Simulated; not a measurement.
# GaAs under biaxial strain, [001] free

How do the gap, the valleys and the masses of GaAs change in a film strained to its substrate, grown along [001]? The cell was relaxed beforehand at this level; its volume lies 0.6 % over that of the starting entry.

Main program and level: unnamed code; DFT r2SCAN, spin-orbit coupling, plane waves, PAW; PAW set soft_1.

### Step 1. The structure

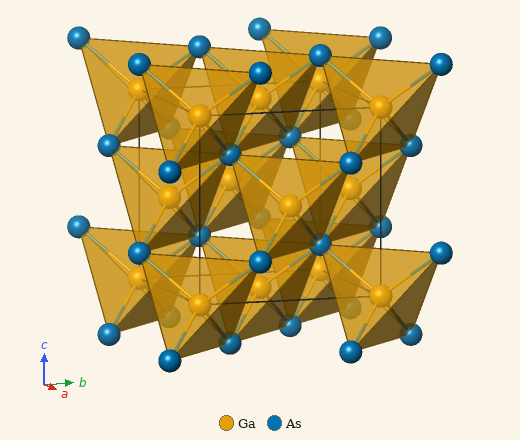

The starting structure, seen slightly off an axis (gallium orange, arsenic blue). This picture shows the conventional cell, with its axes. Some periodic images of atoms are drawn too.

As a file:

```cif
data_structure
_symmetry_space_group_name_H-M 'P 1'
_symmetry_Int_Tables_number 1
_cell_length_a 4.0057
_cell_length_b 4.0057
_cell_length_c 4.0057
_cell_angle_alpha 60.000
_cell_angle_beta 60.000
_cell_angle_gamma 60.000
_cell_volume 45.45
loop_
_atom_site_label
_atom_site_type_symbol
_atom_site_fract_x
_atom_site_fract_y
_atom_site_fract_z
_atom_site_occupancy
Ga1 Ga 0.00000 0.00000 0.00000 1
As2 As 0.75000 0.75000 0.75000 1
```

### Step 2. Tight relaxation

The runs that follow take small differences, which need a base closer to rest than an ordinary relaxation gives.

File input.yaml:

```yaml
crystal:
  lattice:
    - [0.0, 2.8324762564, 2.8324762564]
    - [2.8324762564, 0.0, 2.8324762564]
    - [2.8324762564, 2.8324762564, 0.0]
  atoms:
    - { symbol: Ga, position: [0.0, 0.0, 0.0] }
    - { symbol: As, position: [0.75, 0.75, 0.75] }
kpoints:
  mp_grid: { grid: [6, 6, 6] }
hamiltonian:
  xc: r2scan
  pseudopotentials: { kind: paw_fr, paw: { folder: soft_1 } }
scf:
  occupations: { method: fixed }
output:
  forces: true
  stress: true
  eigenvalues: true
magnetization:
  noncollinear: true
  spin_orbit: true
relax:
  adjacent_minimum: "off"
  f_tol: 0.001
  max_steps: 60
  cell: { stress_tol: 0.01 }
```

Run with:

```sh
$ dft run input.yaml --threads 4 --pin off --max-ram 16384MiB --backend cpu --events-out ev --progress --plain --runs-dir out
```

Numbers of over 12 decimals in the logs are rounded to 6 here.

The program printed:

```text
Engine: dft, aarch64-unknown-linux-gnu
Pseudopotentials: kind: paw_fr
Pseudopotential: Ga, paw, valence charge 13, recommended cutoff 500 eV (meta_gga), soft_1/Ga.paw
Pseudopotential: As, paw, valence charge 15, recommended cutoff 500 eV (meta_gga), soft_1/As.paw
Functional definition: r2SCAN
  parameter k0 = 0.174
  parameter k1 = 0.065
[...]
F+E_penalty+E_count = -8650.27554974 eV   max|allowed force component| = 8.095e-18 eV/Å   (the final SCF, on the basis selected at the relaxed cell)
  cell:  # Å, volume = 45.4495 Å³
    - [0.0, 2.8324762564, 2.8324762564]
    - [2.8324762564, 0.0, 2.8324762564]
    - [2.8324762564, 2.8324762564, 0.0]
  atoms:
    - { symbol: Ga, position: [0.0, 0.0, 0.0] }
    - { symbol: As, position: [0.750000, 0.750000, 0.750000] }
[key lines of the parts left out:]
SCF converged after 7 iterations
Magnetization: |M| = 0.0000 μB,  M = (+0.0000, +0.0000, +0.0000) μB
Free energy (F): -8650.275550 eV
Fermi energy:    7.709442 eV
P = ⅓ Tr σ = 0.0018 GPa (0.018 kbar)
```

It took 9.6 s on 4 threads of Arm Neoverse V1, shared host; peak memory 0.7 GiB; 36 s of CPU time.

Little changed from the start: no atom moved by 0.005 Å and no cell edge by 0.1 %.

Numbers from this step:

```
free energy                         : -8650.2755 eV
pressure                            : 0.001844 GPa
energy per atom                     : -4325.1378 eV
volume per atom                     : 22.72 Å³/atom
VBM k                               : 0, 0, 0
CBM k                               : 0, 0, 0
gap on the ground-state mesh        : 0.8659 eV
direct gap on the ground-state mesh : 0.8659 eV
```

### Step 3. Cell, strain +0 %

A self-consistent run at this geometry gives its density, potential and energy.

The unstrained member of the series.

input.yaml: that of step 2 with these lines changed.

```diff
@@ -14,3 +14,3 @@
 scf:
-  occupations: { method: fixed }
+  occupations: { method: gaussian, width: 0.02 }
 output:
@@ -22,6 +22 @@
   spin_orbit: true
-relax:
-  adjacent_minimum: "off"
-  f_tol: 0.001
-  max_steps: 60
-  cell: { stress_tol: 0.01 }
```

The program printed:

```text
[...]
Crystal: 2 atoms, lattice volume = 45.449 Å³
Basis set: ecut = 500 eV, 1139 PW (Γ), exchange–correlation on 120×120×120 points (64 copies of the dense FFT grid, shifted against one another)
Bands: 36, of which v1, the nominal top of the filled ones, is band 28 counted from 1 (27 counted from 0)
[...]
k-point 0: bands = [... 24 lower, 7.7096, 7.7096, 7.7096, 7.7096, 8.5754, 8.5754, 11.5277, 11.5277, ... 4 higher]
  k-point 1: bands = [... 24 lower, 7.1090, 7.1090, 7.3153, 7.3186, 9.6038, 9.6038, 12.1519, 12.1519, ... 4 higher]
  k-point 2: bands = [... 24 lower, 6.5469, 6.5469, 6.7480, 6.7507, 9.1801, 9.1801, 12.6050, 12.6050, ... 4 higher]
  k-point 15: bands = [... 24 lower, 4.1203, 4.2279, 4.3253, 4.3590, 11.1967, 11.2340, 11.3607, 11.4423, ... 4 higher]
[key lines of the parts left out:]
SCF converged after 7 iterations
Magnetization: |M| = 0.0000 μB,  M = (+0.0000, +0.0000, +0.0000) μB
Free energy (F): -8650.275550 eV
Fermi energy:    8.142629 eV
P = ⅓ Tr σ = 0.0021 GPa (0.021 kbar)
```

Elapsed: 4.6 s, on 4 threads; peak memory 0.69 GiB.

The pressure is 0.00 GPa.

The run ends at a pressure of 0.00 GPa.

### Step 4. Band edges, strain +0 %

The curvature is taken from levels at small steps around each extremum, in 13 directions and at two step lengths.

input.yaml, the sections that differ from step 3:

```yaml
scf:
  occupations: { method: gaussian, width: 0.01 }
  n_extra_bands: 16
output:
  eigenvalues: true
  eigenstates:
    kpoints:
      - [0.0, 0.0, 0.0]
      - [0.0, 0.003606421, 0.003606421]
      - [0.003606421, 0.0, 0.003606421]
      - [0.003606421, 0.003606421, 0.0]
      - [0.002550125, 0.002550125, 0.005100249]
      - [-0.002550125, 0.002550125, 0.0]
      - [0.002550125, 0.005100249, 0.002550125]
      - [-0.002550125, 0.0, 0.002550125]
      [... 204 more points cut here ...]
checkpoint:
  read: start.run
  write: ck
  compress: false
  write_wavefunctions: false
  write_every: 100000
# crystal, kpoints, hamiltonian, magnetization: as in step 3
```

The program printed:

```text
[...]
Crystal: 2 atoms, lattice volume = 45.449 Å³
Basis set: ecut = 500 eV, 1139 PW (Γ), exchange–correlation on 120×120×120 points (64 copies of the dense FFT grid, shifted against one another)
Bands: 44, of which v1, the nominal top of the filled ones, is band 28 counted from 1 (27 counted from 0)
Symmetry: 24 space group operations + 24 with time reversal
[...]
k-point 0: bands = [... 24 lower, 7.7095, 7.7095, 7.7095, 7.7095, 8.5753, 8.5753, 11.5278, 11.5278, ... 12 higher]
  k-point 1: bands = [... 24 lower, 7.1089, 7.1089, 7.3151, 7.3185, 9.6038, 9.6038, 12.1519, 12.1519, ... 12 higher]
  k-point 2: bands = [... 24 lower, 6.5468, 6.5468, 6.7479, 6.7506, 9.1801, 9.1801, 12.6050, 12.6050, ... 12 higher]
  k-point 15: bands = [... 24 lower, 4.1202, 4.2279, 4.3252, 4.3590, 11.1967, 11.2340, 11.3607, 11.4423, ... 12 higher]
[key lines of the parts left out:]
SCF converged after 3 iterations
Magnetization: |M| = 0.0000 μB,  M = (+0.0000, +0.0000, +0.0000) μB
Free energy (F): -8650.275550 eV
Fermi energy:    8.142439 eV
```

Wall time 35 s (4 threads); peak memory 0.9 GiB; 2.3 min of CPU time.

Principal masses from central differences at 0.008 and 0.03 1/Å; none where several bands meet, where no mass tensor could be fitted or where the gap at the point is too small for a parabola. Band extrema:

| band | point | k1 | k2 | k3 | valleys in the zone | degeneracy | E - E_VBM (eV) | direct gap there (eV) | m1 (m_e) | m2 (m_e) | m3 (m_e) | DOS mass of one valley (m_e) | conductivity mass (m_e) | non-parabolicity (1/eV) |
| --- | --- | --- | --- | --- | --- | --- | --- | --- | --- | --- | --- | --- | --- | --- |
| conduction | Γ | 0 | 0 | 0 | 1 | 2 | 0.8659 | 0.8659 | 0.0501 | 0.0501 | 0.0501 | 0.0501 | 0.0501 | 1.2 |
| conduction | L | 0 | 0 | -0.5 | 4 | 2 | 1.251 | 2.435 | 0.109 | 0.109 | 1.71 | 0.274 | 0.159 | 0.32 |
| conduction | Γ-X | 0 | 0.4245 | 0.4245 | 6 | 2 | 1.605 | 4.329 | 0.215 | 0.215 | 1.02 | 0.361 | 0.292 | - |
| valence | Γ | 0 | 0 | 0 | 1 | 4 | 0 | 0.8659 | - | - | - | - | - | - |

The gap is 0.866 eV.

### Step 5. Cell, strain -0.5 %

The strain in the plane is imposed. The free axis is adjusted in a few runs until its stress vanishes, with the ions relaxed where symmetry leaves them free; the last run is shown.

The cell differs from the one that the last finished run ended in (c 4.006 → 3.986 Å, γ 60.0 → 59.7°; other edges change by under 0.2 %).

input.yaml, the sections that differ from step 4:

```yaml
crystal:
  lattice:
    - [0.0, 2.8183138751, 2.8445151963]
    - [2.8183138751, 0.0, 2.8445151963]
    - [2.8183138751, 2.8183138751, 0.0]
  atoms:
    - { symbol: Ga, position: [0.0, 0.0, 0.0] }
    - { symbol: As, position: [0.75, 0.75, 0.75] }
scf:
  occupations: { method: gaussian, width: 0.02 }
output:
  forces: true
  stress: true
  eigenvalues: true
# kpoints, hamiltonian, magnetization: as in step 4
# checkpoint: removed
```

The program printed:

```text
[...]
Crystal: 2 atoms, lattice volume = 45.187 Å³
Basis set: ecut = 500 eV, 1155 PW (Γ), exchange–correlation on 120×120×120 points (64 copies of the dense FFT grid, shifted against one another)
Bands: 36, of which v1, the nominal top of the filled ones, is band 28 counted from 1 (27 counted from 0)
Symmetry: 8 space group operations + 8 with time reversal
[...]
k-point 0: bands = [... 24 lower, 7.7704, 7.7704, 7.8057, 7.8057, 8.6984, 8.6984, 11.6060, 11.6060, ... 4 higher]
  k-point 1: bands = [... 24 lower, 7.1790, 7.1803, 7.3922, 7.3956, 9.7072, 9.7074, 12.2322, 12.2350, ... 4 higher]
  k-point 2: bands = [... 24 lower, 6.6103, 6.6107, 6.8238, 6.8266, 9.2749, 9.2751, 12.6823, 12.6827, ... 4 higher]
  k-point 29: bands = [... 24 lower, 4.9026, 4.9026, 4.9871, 4.9871, 9.4827, 9.4827, 9.6999, 9.6999, ... 4 higher]
[key lines of the parts left out:]
SCF converged after 7 iterations
Magnetization: |M| = 0.0000 μB,  M = (+0.0000, +0.0000, +0.0000) μB
Free energy (F): -8650.274659 eV
Fermi energy:    8.252084 eV
P = ⅓ Tr σ = 0.4277 GPa (4.277 kbar)
```

Run time: 7.5 s. Hardware: 4 threads; peak memory 0.74 GiB.

With a free strain of +0.43 %, built into this cell, the stress on the free axis is gone.

### Step 6. Band edges, strain -0.5 %

input.yaml, the sections that differ from step 5:

```yaml
scf:
  occupations: { method: gaussian, width: 0.01 }
  n_extra_bands: 16
output:
  eigenvalues: true
  eigenstates:
    kpoints:
      - [0.0, 0.0, 0.0]
      - [0.0, 0.003588389, 0.003588389]
      - [0.003588389, 0.0, 0.003588389]
      - [0.003621749, 0.003621749, 0.0]
      - [0.002537374, 0.002537374, 0.005074748]
      - [-0.002537374, 0.002537374, 0.0]
      - [0.002560963, 0.005098337, 0.002537374]
      - [-0.002560963, -2.3589e-05, 0.002537374]
      [... 151 more points cut here ...]
checkpoint:
  read: start.run
  write: ck
  compress: false
  write_wavefunctions: false
  write_every: 100000
# crystal, kpoints, hamiltonian, magnetization: as in step 5
```

The program printed:

```text
[...]
Crystal: 2 atoms, lattice volume = 45.187 Å³
Basis set: ecut = 500 eV, 1155 PW (Γ), exchange–correlation on 120×120×120 points (64 copies of the dense FFT grid, shifted against one another)
Bands: 44, of which v1, the nominal top of the filled ones, is band 28 counted from 1 (27 counted from 0)
Symmetry: 8 space group operations + 8 with time reversal
[...]
k-point 0: bands = [... 24 lower, 7.7703, 7.7703, 7.8056, 7.8056, 8.6984, 8.6984, 11.6060, 11.6060, ... 12 higher]
  k-point 1: bands = [... 24 lower, 7.1789, 7.1801, 7.3921, 7.3955, 9.7072, 9.7074, 12.2322, 12.2350, ... 12 higher]
  k-point 2: bands = [... 24 lower, 6.6102, 6.6106, 6.8237, 6.8265, 9.2748, 9.2751, 12.6823, 12.6827, ... 12 higher]
  k-point 29: bands = [... 24 lower, 4.9025, 4.9025, 4.9870, 4.9870, 9.4827, 9.4827, 9.6999, 9.6999, ... 12 higher]
[key lines of the parts left out:]
SCF converged after 3 iterations
Magnetization: |M| = 0.0000 μB,  M = (+0.0000, +0.0000, +0.0000) μB
Free energy (F): -8650.274659 eV
Fermi energy:    8.252004 eV
```

It took 30 s on 4 threads; peak memory 0.81 GiB.

Principal masses from central differences at 0.008 and 0.03 1/Å; none where several bands meet, where no mass tensor could be fitted or where the gap at the point is too small for a parabola; none for the valence maximum, since another band lies close below it and the curvature changes within a few kT or between the two step lengths. Band extrema:

| band | point | k1 | k2 | k3 | valleys in the zone | degeneracy | E - E_VBM (eV) | direct gap there (eV) | m1 (m_e) | m2 (m_e) | m3 (m_e) | DOS mass of one valley (m_e) | conductivity mass (m_e) | non-parabolicity (1/eV) |
| --- | --- | --- | --- | --- | --- | --- | --- | --- | --- | --- | --- | --- | --- | --- |
| conduction | Γ | 0 | 0 | 0 | 1 | 2 | 0.8928 | 0.8928 | 0.0517 | 0.0517 | 0.0533 | 0.0522 | 0.0522 | 1.1 |
| conduction | L | 0 | 0.5 | 0 | 4 | 2 | 1.248 | 2.453 | 0.108 | 0.111 | 1.71 | 0.274 | 0.159 | 0.38 |
| valence | Γ | 0 | 0 | 0 | 1 | 2 | 0 | 0.8928 | - | - | - | - | - | - |

The gap is 0.893 eV, +27 meV against the first member of the series.

### Step 7. Cell, strain +0.5 %

The cell differs from the one that the last finished run ended in (c 3.986 → 4.026 Å, α 60.2 → 59.8°, β 60.2 → 59.8°, γ 59.7 → 60.3°; other edges change by under 0.2 %).

input.yaml, the sections that differ from step 6:

```yaml
crystal:
  lattice:
    - [0.0, 2.8466386377, 2.8204373165]
    - [2.8466386377, 0.0, 2.8204373165]
    - [2.8466386377, 2.8466386377, 0.0]
  atoms:
    - { symbol: Ga, position: [0.0, 0.0, 0.0] }
    - { symbol: As, position: [0.75, 0.75, 0.75] }
scf:
  occupations: { method: gaussian, width: 0.02 }
output:
  forces: true
  stress: true
  eigenvalues: true
# kpoints, hamiltonian, magnetization: as in step 6
# checkpoint: removed
```

The program printed:

```text
[...]
Crystal: 2 atoms, lattice volume = 45.710 Å³
Basis set: ecut = 500 eV, 1179 PW (Γ), exchange–correlation on 120×120×120 points (64 copies of the dense FFT grid, shifted against one another)
Bands: 36, of which v1, the nominal top of the filled ones, is band 28 counted from 1 (27 counted from 0)
Symmetry: 8 space group operations + 8 with time reversal
[...]
k-point 0: bands = [... 24 lower, 7.6155, 7.6155, 7.6535, 7.6535, 8.4530, 8.4530, 11.4500, 11.4500, ... 4 higher]
  k-point 1: bands = [... 24 lower, 7.0336, 7.0346, 7.2456, 7.2489, 9.5011, 9.5015, 12.0679, 12.0711, ... 4 higher]
  k-point 2: bands = [... 24 lower, 6.4731, 6.4735, 6.6851, 6.6878, 9.0843, 9.0846, 12.5199, 12.5200, ... 4 higher]
  k-point 29: bands = [... 24 lower, 4.7072, 4.7072, 4.7908, 4.7908, 9.2684, 9.2684, 9.4282, 9.4282, ... 4 higher]
[key lines of the parts left out:]
SCF converged after 7 iterations
Magnetization: |M| = 0.0000 μB,  M = (+0.0000, +0.0000, +0.0000) μB
Free energy (F): -8650.274687 eV
Fermi energy:    8.053273 eV
P = ⅓ Tr σ = -0.4100 GPa (-4.100 kbar)
```

Run time: 7.2 s. Hardware: 4 threads; peak memory 0.74 GiB; 27 s of CPU time.

With a free strain of -0.43 %, built into this cell, the stress on the free axis is gone.

### Step 8. Band edges, strain +0.5 %

input.yaml, the sections that differ from step 7:

```yaml
scf:
  occupations: { method: gaussian, width: 0.01 }
  n_extra_bands: 16
output:
  eigenvalues: true
  eigenstates:
    kpoints:
      - [0.0, 0.0, 0.0]
      - [0.0, 0.003624453, 0.003624453]
      - [0.003624453, 0.0, 0.003624453]
      - [0.003591092, 0.003591092, 0.0]
      - [0.002562875, 0.002562875, 0.00512575]
      - [-0.002562875, 0.002562875, 0.0]
      - [0.002539286, 0.005102161, 0.002562875]
      - [-0.002539286, 2.3589e-05, 0.002562875]
      [... 151 more points cut here ...]
checkpoint:
  read: start.run
  write: ck
  compress: false
  write_wavefunctions: false
  write_every: 100000
# crystal, kpoints, hamiltonian, magnetization: as in step 7
```

The program printed:

```text
[...]
Crystal: 2 atoms, lattice volume = 45.710 Å³
Basis set: ecut = 500 eV, 1179 PW (Γ), exchange–correlation on 120×120×120 points (64 copies of the dense FFT grid, shifted against one another)
Bands: 44, of which v1, the nominal top of the filled ones, is band 28 counted from 1 (27 counted from 0)
Symmetry: 8 space group operations + 8 with time reversal
[...]
k-point 0: bands = [... 24 lower, 7.6154, 7.6154, 7.6534, 7.6534, 8.4530, 8.4530, 11.4500, 11.4500, ... 12 higher]
  k-point 1: bands = [... 24 lower, 7.0334, 7.0344, 7.2454, 7.2488, 9.5011, 9.5014, 12.0679, 12.0712, ... 12 higher]
  k-point 2: bands = [... 24 lower, 6.4730, 6.4734, 6.6850, 6.6877, 9.0843, 9.0846, 12.5199, 12.5200, ... 12 higher]
  k-point 29: bands = [... 24 lower, 4.7072, 4.7072, 4.7907, 4.7907, 9.2684, 9.2684, 9.4282, 9.4282, ... 12 higher]
[key lines of the parts left out:]
SCF converged after 3 iterations
Magnetization: |M| = 0.0000 μB,  M = (+0.0000, +0.0000, +0.0000) μB
Free energy (F): -8650.274687 eV
Fermi energy:    8.053203 eV
```

The job ended after 30 s (4 threads; peak memory 0.83 GiB; 1.9 min of CPU time).

Principal masses from central differences at 0.008 and 0.03 1/Å; none where several bands meet, where no mass tensor could be fitted or where the gap at the point is too small for a parabola; none for the valence maximum, since another band lies close below it and the curvature changes within a few kT or between the two step lengths. Band extrema:

| band | point | k1 | k2 | k3 | valleys in the zone | degeneracy | E - E_VBM (eV) | direct gap there (eV) | m1 (m_e) | m2 (m_e) | m3 (m_e) | DOS mass of one valley (m_e) | conductivity mass (m_e) | non-parabolicity (1/eV) |
| --- | --- | --- | --- | --- | --- | --- | --- | --- | --- | --- | --- | --- | --- | --- |
| conduction | Γ | 0 | 0 | 0 | 1 | 2 | 0.7996 | 0.7996 | 0.0468 | 0.0485 | 0.0485 | 0.0479 | 0.0479 | 1.2 |
| conduction | L | 0 | 0.5 | 0 | 4 | 2 | 1.212 | 2.4 | 0.107 | 0.111 | 1.7 | 0.272 | 0.158 | 0.37 |
| valence | Γ | 0 | 0 | 0 | 1 | 2 | 0 | 0.7996 | - | - | - | - | - | - |

The gap is 0.800 eV, -66 meV against the first member of the series.

### Step 9. Cell, strain -1 %

The cell differs from the one that the last finished run ended in (c 4.026 → 3.966 Å, α 59.8 → 60.3°, β 59.8 → 60.3°, γ 60.3 → 59.4°; other edges change by under 0.2 %).

input.yaml, the sections that differ from step 8:

```yaml
crystal:
  lattice:
    - [0.0, 2.8041514938, 2.8565541362]
    - [2.8041514938, 0.0, 2.8565541362]
    - [2.8041514938, 2.8041514938, 0.0]
  atoms:
    - { symbol: Ga, position: [0.0, 0.0, 0.0] }
    - { symbol: As, position: [0.75, 0.75, 0.75] }
scf:
  occupations: { method: gaussian, width: 0.02 }
output:
  forces: true
  stress: true
  eigenvalues: true
# kpoints, hamiltonian, magnetization: as in step 8
# checkpoint: removed
```

The program printed:

```text
[...]
Crystal: 2 atoms, lattice volume = 44.924 Å³
Basis set: ecut = 500 eV, 1163 PW (Γ), exchange–correlation on 120×120×120 points (64 copies of the dense FFT grid, shifted against one another)
Bands: 36, of which v1, the nominal top of the filled ones, is band 28 counted from 1 (27 counted from 0)
Symmetry: 8 space group operations + 8 with time reversal
[...]
k-point 0: bands = [... 24 lower, 7.8371, 7.8371, 7.9041, 7.9041, 8.8222, 8.8222, 11.6852, 11.6852, ... 4 higher]
  k-point 1: bands = [... 24 lower, 7.2448, 7.2474, 7.4765, 7.4801, 9.8114, 9.8118, 12.3125, 12.3179, ... 4 higher]
  k-point 2: bands = [... 24 lower, 6.6646, 6.6653, 6.9119, 6.9146, 9.3688, 9.3694, 12.7545, 12.7554, ... 4 higher]
  k-point 29: bands = [... 24 lower, 5.0036, 5.0036, 5.0887, 5.0887, 9.5941, 9.5941, 9.8390, 9.8390, ... 4 higher]
[key lines of the parts left out:]
SCF converged after 7 iterations
Magnetization: |M| = 0.0000 μB,  M = (+0.0000, +0.0000, +0.0000) μB
Free energy (F): -8650.271912 eV
Fermi energy:    8.363147 eV
P = ⅓ Tr σ = 0.8671 GPa (8.671 kbar)
```

It took 7.2 s on 4 threads; peak memory 0.72 GiB.

With a free strain of +0.85 %, built into this cell, the stress on the free axis is gone.

(Continued in part 2 of 3.)

[Launcher and loader lines and one remark on files are left out of these logs.]

[Logs are printed without paths, hosts, clocks, repeated set-up lines and the standing remarks that a program may print on its own settings, such as how far it seeks lower states.]

[Hosts, paths, dates, database ids (printed as entryN), source tags and the programs' standing remarks are cut or masked in the printed files.]
